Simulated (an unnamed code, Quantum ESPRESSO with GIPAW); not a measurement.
# Second-order quadrupolar lines: ¹⁷O in SiO₂

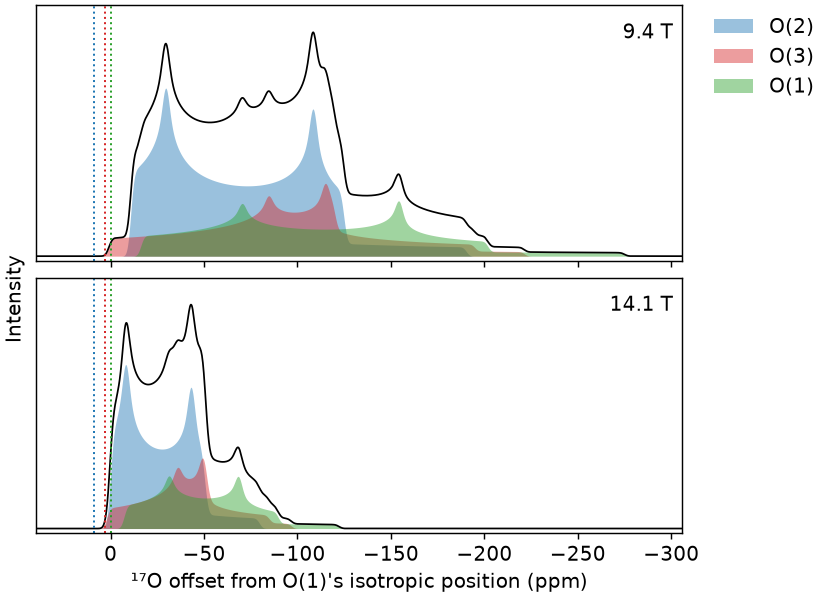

SiO₂, tetragonal, space group P4₂/mcm (No. 132). Shieldings were computed by the GIPAW method with PBEsol in Quantum ESPRESSO, after the atoms had been relaxed in the given cell. The field gradients at the nuclei come from a PBEsol calculation by the unnamed code on the same atoms. ¹⁷O has spin 5/2. Drawn is its central transition under fast spinning, to second order in the quadrupolar coupling, with 3.5 ppm of broadening; dotted lines mark the isotropic shifts.

| site | neighbours | atoms in the computed cell | offset (ppm) | C_Q (MHz) | η |
| --- | --- | --- | --- | --- | --- |
| O(2) | the bridge Si–O–Si (angle 134°) | 8 | 9.0 | 6.24 | 0.17 |
| O(3) | the bridge Si–O–Si (angle 118°) | 4 | 3.1 | 6.37 | 0.72 |
| O(1) | the bridge Si–O–Si (angle 180°) | 4 | 0.0 | 7.27 | 0.35 |

Each site gives one such line: its steps and horns come from crystallites in all orientations, not from several sites. In silica, couplings of ¹⁷O computed this way come out about a tenth above measured ones. The second-order effect pulls the line to the right of its isotropic position, the centre of gravity of O(1) by 112.2 ppm at 9.4 T and by 49.9 ppm at 14.1 T. In ppm it falls with the square of the field, so the line also narrows by the same factor, 2.2. This is not the usual form of SiO₂, which has the space group P3₁21.

Wall times in the study that this comes from, which may hold more runs than are used here (PBEsol, SiO2, 24 atoms, k-mesh 3×3×3), on shared hosts:

| program | run | cutoff | hardware | wall time |
| --- | --- | --- | --- | --- |
| unnamed code | SCF and fields at the nuclei | 420 eV | 4 threads of Arm Neoverse V2 | 3.1 s |

Each time is that of one step. Some steps read the files of earlier runs, which need not all be listed here.

[This study's Quantum ESPRESSO runs used a patched development version (8.0dev).]
